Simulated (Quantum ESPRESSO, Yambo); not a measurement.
BN (Qingsongite), treated twice.

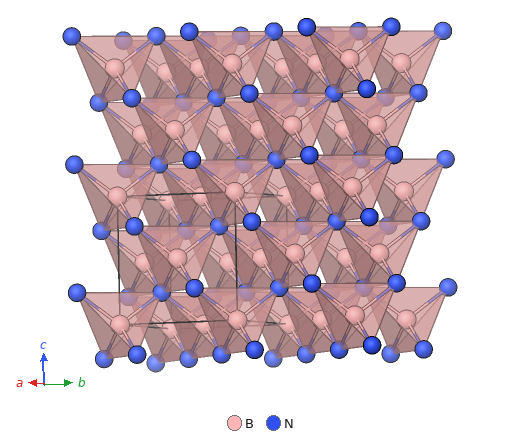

The structure (boron pink, nitrogen blue). 1×2×2 conventional cells are drawn. Some periodic images of atoms are drawn too.

It takes space group F-43m (No. 216, cubic). Conventional cell: a = 3.615 Å, b = 3.615 Å, c = 3.615 Å, α = 90.00°, β = 90.00°, γ = 90.00°. Nearest to B lie 4 N at 1.57 Å. Nearest to N lie 4 B at 1.57 Å. Farther neighbours and most contacts between anions are not listed.

```cif
data_structure
_symmetry_space_group_name_H-M 'P 1'
_symmetry_Int_Tables_number 1
_cell_length_a 2.5562
_cell_length_b 2.5562
_cell_length_c 2.5562
_cell_angle_alpha 60.000
_cell_angle_beta 60.000
_cell_angle_gamma 60.000
_cell_volume 11.81
loop_
_atom_site_label
_atom_site_type_symbol
_atom_site_fract_x
_atom_site_fract_y
_atom_site_fract_z
_atom_site_occupancy
B1 B 0.00000 0.00000 0.00000 1
N2 N 0.25000 0.25000 0.25000 1
```

The cell and positions come from the Crystallography Open Database and are kept as given unless a step says otherwise.

The first (Yambo, G0W0 on PBE, norm-conserving files, 10×10×10 mesh, 60 bands, screening to 231.3 eV, Godby-Needs plasmon pole) moved the gap on the mesh from 4.53 eV to 5.99 eV.

Q: What gap does the second give (Yambo, one-shot COHSEX on PBE, norm-conserving files, 10×10×10 mesh, 60 bands, screening to 231.3 eV, static)?

7.50 eV, that is +1.51 eV from the first. The static limit lacks the factor Z and usually overshoots.

In the one-shot COHSEX run levels were corrected at 2 k points alone, so a gap called «on the mesh» is the least over those, and an edge elsewhere would be missed.

Wall times in the study that this comes from, which may hold more runs than are used here (PBE, BN, 2 atoms, k-mesh 10×10×10, cutoff 72 Ry), all on 8 MPI ranks of Arm Neoverse V1, shared host:

| program | run | bands | wall time |
| --- | --- | --- | --- |
| Quantum ESPRESSO's pw.x | SCF | – | 1.6 s |
| Quantum ESPRESSO's pw.x | states at fixed density | 143 | 12 s |

Each time is that of one step. Some steps read the files of earlier runs, which need not all be listed here.

[Paths, hosts, dates, memory and timing lines, banners, echoed tables and standing remarks are left out of the program output.]

[Logs are printed without paths, hosts, clocks, repeated set-up lines and the standing remarks that a program may print on its own settings, such as how far it seeks lower states.]

[Runs of the session that timed out or met a known fault of the program may be left out.]

[Hosts, paths, dates, database ids (printed as entryN), source tags and the programs' standing remarks are cut or masked in the printed files.]

[This study's Quantum ESPRESSO runs used version 7.5.]
